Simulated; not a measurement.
**NbCl5: one candidate structure**

Where does NbCl5 go from the start given, structure listed in a database for this formula (C2/m, No. 12)?

Computed with an electronic-structure code (DFT PBE, scalar-relativistic, plane waves, PAW, unless a step's input says otherwise).

## Step 1: The structure to begin with

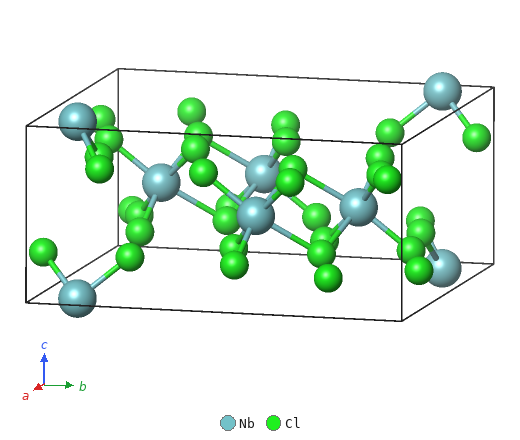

The starting structure, seen slightly off an axis (niobium teal, chlorine green). Atoms on the faces are drawn again on the opposite ones.

As a file:

```
CELL_PARAMETERS angstrom
9.48205 -9.08885 0.00000
9.48205 9.08885 0.00000
-0.04888 0.00000 6.00695
ATOMIC_POSITIONS crystal
Nb 0.77662 0.55679 0.47739
Nb 0.44321 0.22338 0.52261
Nb 0.22338 0.44321 0.52261
Nb 0.55679 0.77662 0.47739
Nb 0.10994 0.89006 0.00000
Nb 0.89006 0.10994 0.00000
Cl 0.66487 0.47082 0.24848
Cl 0.52918 0.33513 0.75152
Cl 0.33513 0.52918 0.75152
Cl 0.47082 0.66487 0.24848
Cl 0.80080 0.42306 0.71508
Cl 0.57694 0.19920 0.28492
Cl 0.75639 0.13442 0.75985
Cl 0.86558 0.24361 0.24015
Cl 0.24361 0.86558 0.24015
Cl 0.13442 0.75639 0.75985
Cl 0.80398 0.99787 0.22272
Cl 0.00213 0.19602 0.77728
Cl 0.19602 0.00213 0.77728
Cl 0.99787 0.80398 0.22272
Cl 0.94968 0.94968 0.77913
Cl 0.05032 0.05032 0.22087
Cl 0.71703 0.71703 0.25976
Cl 0.28297 0.28297 0.74024
Cl 0.53257 0.91046 0.23989
Cl 0.08954 0.46743 0.76011
Cl 0.46743 0.08954 0.76011
Cl 0.91046 0.53257 0.23989
Cl 0.66877 0.86259 0.70586
Cl 0.13741 0.33123 0.29414
Cl 0.33123 0.13741 0.29414
Cl 0.86259 0.66877 0.70586
Cl 0.61621 0.61621 0.69456
Cl 0.38379 0.38379 0.30544
Cl 0.42306 0.80080 0.71508
Cl 0.19920 0.57694 0.28492
```

## Step 2: Quick check of gap, pressure and forces

input.yaml reads:

```yaml
crystal:
  lattice:
    - [9.4820514459, -9.0888487232, 0.0]
    - [9.4820514459, 9.0888487232, 0.0]
    - [-0.0488814098, 0.0, 6.006951894]
  atoms:
    - { symbol: Nb, position: [0.77662442, 0.55679232, 0.47739336] }
    - { symbol: Nb, position: [0.44320768, 0.22337558, 0.52260664] }
    - { symbol: Nb, position: [0.22337558, 0.44320768, 0.52260664] }
    - { symbol: Nb, position: [0.55679232, 0.77662442, 0.47739336] }
    - { symbol: Nb, position: [0.10993693, 0.89006307, 0.0] }
    - { symbol: Nb, position: [0.89006307, 0.10993693, 0.0] }
    - { symbol: Cl, position: [0.66486966, 0.47082363, 0.24847733] }
    - { symbol: Cl, position: [0.52917637, 0.33513034, 0.75152267] }
    - { symbol: Cl, position: [0.33513034, 0.52917637, 0.75152267] }
    - { symbol: Cl, position: [0.47082363, 0.66486966, 0.24847733] }
    - { symbol: Cl, position: [0.80080261, 0.42306112, 0.71507778] }
    - { symbol: Cl, position: [0.57693888, 0.19919739, 0.28492222] }
    - { symbol: Cl, position: [0.75639171, 0.13441597, 0.75985352] }
    - { symbol: Cl, position: [0.86558403, 0.24360829, 0.24014648] }
    - { symbol: Cl, position: [0.24360829, 0.86558403, 0.24014648] }
    - { symbol: Cl, position: [0.13441597, 0.75639171, 0.75985352] }
    - { symbol: Cl, position: [0.80397547, 0.99786572, 0.2227237] }
    - { symbol: Cl, position: [0.00213428, 0.19602453, 0.7772763] }
    - { symbol: Cl, position: [0.19602453, 0.00213428, 0.7772763] }
    - { symbol: Cl, position: [0.99786572, 0.80397547, 0.2227237] }
    - { symbol: Cl, position: [0.94968096, 0.94968096, 0.77913172] }
    - { symbol: Cl, position: [0.05031904, 0.05031904, 0.22086828] }
    - { symbol: Cl, position: [0.71703083, 0.71703083, 0.25976493] }
    - { symbol: Cl, position: [0.28296917, 0.28296917, 0.74023507] }
    - { symbol: Cl, position: [0.53256682, 0.91046076, 0.2398938] }
    - { symbol: Cl, position: [0.08953924, 0.46743318, 0.7601062] }
    - { symbol: Cl, position: [0.46743318, 0.08953924, 0.7601062] }
    - { symbol: Cl, position: [0.91046076, 0.53256682, 0.2398938] }
    - { symbol: Cl, position: [0.66877192, 0.86258794, 0.70586039] }
    - { symbol: Cl, position: [0.13741206, 0.33122808, 0.29413961] }
    - { symbol: Cl, position: [0.33122808, 0.13741206, 0.29413961] }
    - { symbol: Cl, position: [0.86258794, 0.66877192, 0.70586039] }
    - { symbol: Cl, position: [0.61620731, 0.61620731, 0.69455627] }
    - { symbol: Cl, position: [0.38379269, 0.38379269, 0.30544373] }
    - { symbol: Cl, position: [0.42306112, 0.80080261, 0.71507778] }
    - { symbol: Cl, position: [0.19919739, 0.57693888, 0.28492222] }
basis:
  ecutwfc: 420
kpoints:
  mp_grid: { grid: [2, 2, 4] }
hamiltonian:
  xc: pbe
scf:
  occupations: { method: gaussian, width: 0.1 }
  lower_state_search: "off"
output:
  forces: true
  stress: true
  eigenvalues: true
```

Launch:

```bash
$ dft run input.yaml --threads 4 --pin off --max-ram 10240MiB --backend cpu --events-out ev --progress --plain --runs-dir out
```

The program printed:

```text
[... 35 lines left out ...]
SCF 1 converged in 9 iterations: F = -59744.475561 eV  dr2 = 4.10e-8
SCF converged after 9 iterations
Free energy (F): -59744.475561 eV
Harris-Foulkes:  -59744.475561 eV  (|F-HF|=6.12e-9)
Internal energy: -59744.475561 eV  (E = F + TS)
E sigma→0 (E₀):  -59744.475561 eV
Fermi energy:    2.436641 eV
--- Per-component energies (eV) ---
  E_band       = -2529.995806
  E_kinetic    = 7154.037597
  E_local      = -19535.013550  (includes V_loc(G=0)·N_el)
  E_nonlocal   = 1549.473855
  E_hartree    = 6872.734609
  E_xc         = -4247.281969
  E_vxc        = -4910.376807  (∫ρ·V_xc dr)
  E_paw        = -38205.360527  (= ΣΔE_a)
  E_vpaw       = -533.598706  (= ΣTr[D̂ρ^β])
  E_aug_tail   = 0.002762  (compensation charges beyond the density's cutoff)
  E_ewald      = -13333.068337
  E_smearing   = -0.000000  (= −TS)
  E_closure    = -0.000000  (closes the sum)
  Σ components = -59744.475561   (vs F -59744.475561, Δ=0.00e0)
--- Forces (eV/Å), atoms counted from 1 ---
  atom   1  Nb     0.00782621    -0.01100790     0.00020197
  atom   2  Nb    -0.00782621    -0.01100790    -0.00020197
  atom   3  Nb    -0.00782621     0.01100790    -0.00020197
  atom   4  Nb     0.00782621     0.01100790     0.00020197
  atom   5  Nb    -0.00000000     0.01521069    -0.00000000
  atom   6  Nb     0.00000000    -0.01521069     0.00000000
  atom   7  Cl     0.08798510    -0.02021803     0.06446991
  atom   8  Cl    -0.08798510    -0.02021803    -0.06446991
  atom   9  Cl    -0.08798510     0.02021803    -0.06446991
  atom  10  Cl     0.08798510     0.02021803     0.06446991
  atom  11  Cl     0.04514338     0.07151330    -0.05777324
  atom  12  Cl    -0.04514338     0.07151330     0.05777324
  atom  13  Cl     0.03730156    -0.06402973     0.05788536
  atom  14  Cl    -0.03730156    -0.06402973    -0.05788536
  atom  15  Cl    -0.03730156     0.06402973    -0.05788536
  atom  16  Cl     0.03730156     0.06402973     0.05788536
  atom  17  Cl     0.09130680     0.01587551    -0.06722668
  atom  18  Cl    -0.09130680     0.01587551     0.06722668
  atom  19  Cl    -0.09130680    -0.01587551     0.06722668
  atom  20  Cl     0.09130680    -0.01587551    -0.06722668
  atom  21  Cl     0.04573613    -0.00000000     0.06505575
  atom  22  Cl    -0.04573613     0.00000000    -0.06505575
  atom  23  Cl    -0.03522944     0.00000000     0.05133528
  atom  24  Cl     0.03522944    -0.00000000    -0.05133528
  atom  25  Cl    -0.04725861    -0.07397511     0.06310299
  atom  26  Cl     0.04725861    -0.07397511    -0.06310299
  atom  27  Cl     0.04725861     0.07397511    -0.06310299
  atom  28  Cl    -0.04725861     0.07397511     0.06310299
  atom  29  Cl    -0.09489055     0.01787074    -0.07064257
  atom  30  Cl     0.09489055     0.01787074     0.07064257
  atom  31  Cl     0.09489055    -0.01787074     0.07064257
  atom  32  Cl    -0.09489055    -0.01787074    -0.07064257
  atom  33  Cl     0.04136519    -0.00000000    -0.04840296
  atom  34  Cl    -0.04136519     0.00000000     0.04840296
  atom  35  Cl     0.04514338    -0.07151330    -0.05777324
  atom  36  Cl    -0.04514338    -0.07151330     0.05777324
  max |Σ_I F_I| component: 1.39e-17 eV/Å
--- Stress (GPa, compression-positive) ---
        0.293825      -0.000000      -0.029941
       -0.000000       0.367071      -0.000000
       -0.029941      -0.000000       0.423236
  P = ⅓ Tr σ = 0.3614 GPa (3.614 kbar)
--- Band table (eV; the first three rows and the last of 9) ---
  k-point 0: bands = ["-53.9564", "-53.9564", "-53.9557", "-53.9557", "-53.9495", "-53.9488", "-30.0133", "-30.0133", "-30.0092", "-30.0092", "-30.0080", "-30.0039", "-30.0002", "-30.0002", "-29.9938", "-29.9790", "-29.9790", "-29.9728", "-29.9350", "-29.9350", "-29.9337", "-29.9336", "-29.9282", "-29.9269", "-12.7279", "-12.6321", "-12.6260", "-12.4179", "-12.4154", "-12.3114", "-12.1799", "-12.1783", "-12.1710", "-12.1446", "-12.1421", "-12.1419", "-12.1183", "-12.0496", "-12.0489", "-11.9649", "-11.9597", "-11.9438", "-11.8474", "-11.8316", "-11.8279", "-11.8242", "-11.8220", "-11.8218", "-11.6466", "-11.6440", "-11.6030", "-11.5446", "-11.5423", "-11.4923", "-2.3654", "-2.3479", "-2.1892", "-2.1563", "-2.1551", "-2.1324", "-2.1108", "-2.0964", "-2.0353", "-1.8876", "-1.8636", "-1.8317", "-1.7978", "-1.7890", "-1.7536", "-1.6939", "-1.6559", "-1.6509", "-1.6196", "-1.5566", "-1.5268", "-1.5185", "-1.4593", "-1.4468", "-1.4410", "-1.4291", "-1.3948", "-1.3323", "-1.2912", "-1.2849", "-1.1039", "-1.1014", "-1.0764", "-1.0068", "-0.8190", "-0.7983", "-0.7877", "-0.7461", "-0.7139", "-0.6786", "-0.6427", "-0.6241", "-0.5590", "-0.4960", "-0.4623", "-0.2717", "-0.2328", "-0.2316", "-0.2174", "-0.1900", "-0.1631", "-0.1451", "-0.1145", "-0.1020", "-0.0787", "-0.0458", "0.1284", "0.1553", "0.1603", "0.1889", "0.2128", "0.2287", "0.3037", "0.3153", "0.3198", "0.3298", "0.4734", "0.5095", "0.6736", "0.7332", "0.7466", "0.7502", "0.7979", "0.8171", "0.8859", "0.9004", "0.9537", "0.9583", "0.9643", "1.0079", "1.0134", "1.0391", "1.1089", "1.1122", "1.1138", "1.1687", "1.1982", "1.2039", "1.2390", "1.3375", "3.5570", "3.5961", "3.6053", "3.6652", "3.7050", "3.7245", "3.7907", "3.8239", "3.8315", "3.8406", "3.8493", "3.9111", "3.9140", "3.9220", "3.9971", "4.0054", "4.0445", "4.0549", "5.6142", "5.6759", "5.7439", "6.2341", "6.2958", "6.3355", "6.5287", "6.5605", "6.6792"]
  k-point 1: bands = ["-53.9564", "-53.9564", "-53.9557", "-53.9557", "-53.9495", "-53.9488", "-30.0134", "-30.0134", "-30.0092", "-30.0092", "-30.0080", "-30.0040", "-30.0002", "-30.0002", "-29.9938", "-29.9790", "-29.9790", "-29.9728", "-29.9350", "-29.9350", "-29.9337", "-29.9337", "-29.9282", "-29.9269", "-12.6755", "-12.5949", "-12.5926", "-12.3788", "-12.3749", "-12.2865", "-12.2162", "-12.2049", "-12.1839", "-12.1749", "-12.1680", "-12.1508", "-12.0852", "-12.0489", "-12.0392", "-11.9821", "-11.9755", "-11.9644", "-11.8560", "-11.8478", "-11.8416", "-11.8410", "-11.8357", "-11.8341", "-11.6546", "-11.6477", "-11.6134", "-11.5434", "-11.5375", "-11.5053", "-2.3355", "-2.3080", "-2.2220", "-2.2020", "-2.1803", "-2.1422", "-2.0459", "-2.0153", "-1.9977", "-1.9010", "-1.8506", "-1.8271", "-1.8172", "-1.7737", "-1.7528", "-1.7385", "-1.7264", "-1.7019", "-1.6759", "-1.6234", "-1.5297", "-1.4990", "-1.4514", "-1.4247", "-1.3824", "-1.3563", "-1.3271", "-1.3158", "-1.2874", "-1.2471", "-1.2277", "-1.2033", "-1.0762", "-1.0006", "-0.9099", "-0.8690", "-0.7915", "-0.7555", "-0.7167", "-0.7144", "-0.6653", "-0.6620", "-0.6156", "-0.5714", "-0.5380", "-0.2837", "-0.2473", "-0.1984", "-0.1769", "-0.1288", "-0.1098", "-0.0641", "-0.0614", "-0.0192", "0.0647", "0.0813", "0.1926", "0.2357", "0.2600", "0.2824", "0.3431", "0.3566", "0.3800", "0.3857", "0.4133", "0.4197", "0.4878", "0.5152", "0.5859", "0.6288", "0.6943", "0.7095", "0.7504", "0.7512", "0.7994", "0.8316", "0.8449", "0.8560", "0.9245", "0.9941", "1.0322", "1.0678", "1.0766", "1.0922", "1.1153", "1.1364", "1.1581", "1.1890", "1.2239", "1.3109", "3.5465", "3.6184", "3.6447", "3.7557", "3.7578", "3.7699", "3.8198", "3.8257", "3.8307", "3.8420", "3.8653", "3.8967", "3.9048", "3.9495", "3.9620", "3.9909", "3.9963", "4.0163", "5.6312", "5.6928", "5.7338", "6.1749", "6.2686", "6.3395", "6.4716", "6.5964", "6.6527"]
  k-point 2: bands = ["-53.9564", "-53.9564", "-53.9557", "-53.9557", "-53.9495", "-53.9488", "-30.0134", "-30.0134", "-30.0093", "-30.0093", "-30.0081", "-30.0040", "-30.0002", "-30.0002", "-29.9938", "-29.9790", "-29.9789", "-29.9728", "-29.9350", "-29.9350", "-29.9337", "-29.9337", "-29.9283", "-29.9269", "-12.5999", "-12.5694", "-12.5515", "-12.3129", "-12.2942", "-12.2914", "-12.2455", "-12.2287", "-12.2275", "-12.2000", "-12.1898", "-12.1760", "-12.0476", "-12.0454", "-12.0361", "-12.0121", "-12.0020", "-11.9955", "-11.8690", "-11.8617", "-11.8590", "-11.8546", "-11.8542", "-11.8534", "-11.6485", "-11.6359", "-11.6342", "-11.5341", "-11.5330", "-11.5254", "-2.2865", "-2.2545", "-2.2444", "-2.2441", "-2.1999", "-2.1810", "-2.1058", "-2.0443", "-1.9900", "-1.9230", "-1.8721", "-1.8038", "-1.8037", "-1.7839", "-1.7684", "-1.7491", "-1.7224", "-1.6623", "-1.6460", "-1.6384", "-1.5603", "-1.5260", "-1.3935", "-1.3896", "-1.3197", "-1.3167", "-1.3037", "-1.2577", "-1.2560", "-1.2342", "-1.1664", "-1.1506", "-1.0699", "-0.9039", "-0.8929", "-0.8400", "-0.8318", "-0.7926", "-0.7779", "-0.7568", "-0.7529", "-0.7339", "-0.7135", "-0.6899", "-0.6376", "-0.2786", "-0.2656", "-0.2334", "-0.1929", "-0.1717", "-0.1426", "-0.1387", "-0.1351", "-0.0596", "0.1289", "0.2023", "0.2398", "0.3125", "0.3386", "0.3699", "0.4140", "0.4185", "0.4436", "0.4444", "0.5054", "0.5273", "0.5951", "0.6037", "0.6233", "0.6631", "0.7118", "0.7157", "0.7342", "0.7479", "0.7836", "0.8428", "0.8442", "0.8627", "0.9155", "0.9695", "1.0083", "1.0198", "1.0319", "1.0511", "1.0683", "1.0988", "1.1247", "1.1345", "1.1985", "1.2274", "3.5823", "3.6008", "3.6312", "3.7360", "3.7537", "3.7755", "3.7974", "3.8196", "3.8225", "3.8367", "3.8803", "3.8873", "3.9066", "3.9122", "3.9476", "4.0166", "4.0588", "4.0884", "5.6333", "5.7090", "5.7558", "6.1624", "6.2474", "6.2966", "6.3716", "6.5411", "6.6872"]
  k-point 8: bands = ["-53.9564", "-53.9564", "-53.9557", "-53.9557", "-53.9495", "-53.9488", "-30.0134", "-30.0134", "-30.0093", "-30.0093", "-30.0081", "-30.0040", "-30.0002", "-30.0002", "-29.9938", "-29.9790", "-29.9789", "-29.9728", "-29.9350", "-29.9350", "-29.9337", "-29.9337", "-29.9283", "-29.9269", "-12.5776", "-12.5759", "-12.5666", "-12.3369", "-12.3076", "-12.2588", "-12.2487", "-12.2267", "-12.2164", "-12.2033", "-12.1919", "-12.1753", "-12.0523", "-12.0441", "-12.0395", "-12.0078", "-11.9989", "-11.9873", "-11.8729", "-11.8726", "-11.8571", "-11.8565", "-11.8524", "-11.8513", "-11.6441", "-11.6385", "-11.6346", "-11.5373", "-11.5294", "-11.5264", "-2.2955", "-2.2719", "-2.2443", "-2.2118", "-2.2030", "-2.1753", "-2.0775", "-2.0358", "-2.0248", "-1.9375", "-1.8977", "-1.8349", "-1.8223", "-1.7751", "-1.7630", "-1.7518", "-1.7387", "-1.6647", "-1.6175", "-1.5980", "-1.5294", "-1.4818", "-1.4276", "-1.3629", "-1.3239", "-1.3092", "-1.2910", "-1.2768", "-1.2683", "-1.1485", "-1.1294", "-1.1017", "-1.0941", "-1.0751", "-0.9153", "-0.8985", "-0.8866", "-0.8079", "-0.7829", "-0.7650", "-0.7367", "-0.7118", "-0.7100", "-0.6902", "-0.5399", "-0.2564", "-0.1891", "-0.1873", "-0.1849", "-0.1708", "-0.1590", "-0.1570", "-0.1466", "-0.0914", "0.0826", "0.0967", "0.1779", "0.2682", "0.3387", "0.3824", "0.4429", "0.4437", "0.4587", "0.4926", "0.5223", "0.5498", "0.5842", "0.5922", "0.6172", "0.6786", "0.7106", "0.7649", "0.7663", "0.7743", "0.7859", "0.8157", "0.8784", "0.8800", "0.9201", "0.9487", "0.9521", "1.0207", "1.0327", "1.0489", "1.0598", "1.1048", "1.1374", "1.1443", "1.1910", "1.2045", "3.5958", "3.6066", "3.6266", "3.7298", "3.7515", "3.7723", "3.7874", "3.8028", "3.8114", "3.8335", "3.8408", "3.8825", "3.9108", "3.9416", "3.9612", "4.0331", "4.0653", "4.0957", "5.6509", "5.7035", "5.7307", "6.1701", "6.2486", "6.3179", "6.3882", "6.5128", "6.6152"]
```

Run time: 18 s. Hardware: 4 threads of Intel Xeon 6975P-C (Granite Rapids), shared host; peak memory 4.1 GiB.

The probe gives pressure 0.4 GPa, largest force 0.12 eV/Å, gap on this mesh 2.20 eV. The gap decides the next run's mesh: 2×2×6 points and a smearing of 0.02 eV.

(Part 1 of 3 ends here.)
